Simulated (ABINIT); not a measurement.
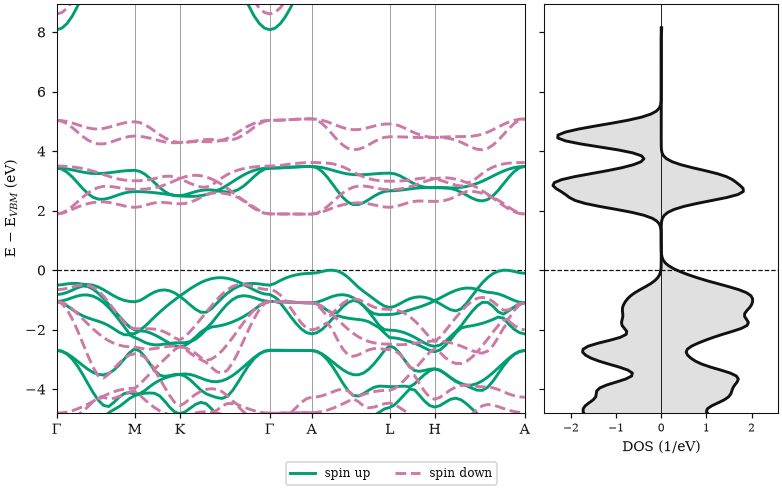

Band structure and density of states. Energies are counted from the top of the valence band. The path runs straight from each named point to the next. Spin-down states are drawn negative. The DOS curve is built from the levels of the k mesh with Gaussians 0.55 eV wide, which also blur the band edges; ripples of that width can come from the mesh.

What lattice type does the k path imply?

Answer. A hexagonal (primitive) lattice: the path Γ–M–K–Γ–A–L–H–A runs through the special points of its Brillouin zone.

System: CdI2-type MnO2, space group P-3m1 (No. 164), 3 atoms in the cell.

```cif
data_structure
_symmetry_space_group_name_H-M 'P 1'
_symmetry_Int_Tables_number 1
_cell_length_a 2.8566
_cell_length_b 2.8566
_cell_length_c 4.6014
_cell_angle_alpha 90.000
_cell_angle_beta 90.000
_cell_angle_gamma 120.000
_cell_volume 32.52
loop_
_atom_site_label
_atom_site_type_symbol
_atom_site_fract_x
_atom_site_fract_y
_atom_site_fract_z
_atom_site_occupancy
Mn1 Mn 0.00000 0.00000 0.50000 1
O1 O 0.33333 0.66667 0.70629 1
O2 O 0.66667 0.33333 0.29371 1
```

Level of theory: r2SCAN, JTH PAW PBE v2.0, collinear spin, ferromagnetic start, no spin-orbit coupling, 9×9×5 k mesh, 844 eV cutoff; code ABINIT.

Is there a gap? Give its size, its kind and where the band edges lie.

Answer. A semiconductor. The gap along this path is 1.88 eV and indirect, from the valence-band top between A and L to the conduction-band bottom at A; the smallest direct gap within one spin is 2.53 eV, between A and L. The top filled level has spin up and the bottom empty one spin down.

Is the cell magnetic? Give the net moment.

Answer. The two spin channels differ: the cell has a net moment of 3.0 μB, with spin up in the majority.

The run ends ferromagnetic, with 3.00 μB a cell. The PAW data sets were made with another functional. A cell with one magnetic atom can't hold antiferromagnetic order, which such compounds often take. LDA, GGA and most meta-GGA functionals understate gaps. Most measured crystals of this composition in the Crystallography Open Database have another space group (No. 136).

The r2SCAN band structure behind this (3 atoms in its input) took 2.7 min of wall time on 4 MPI ranks of Intel Xeon 6975P-C (Granite Rapids). The command was `mpirun --bind-to none -np 4 abinit run.abi > log 2>&1`. The host was shared with other jobs, which can slow a run.
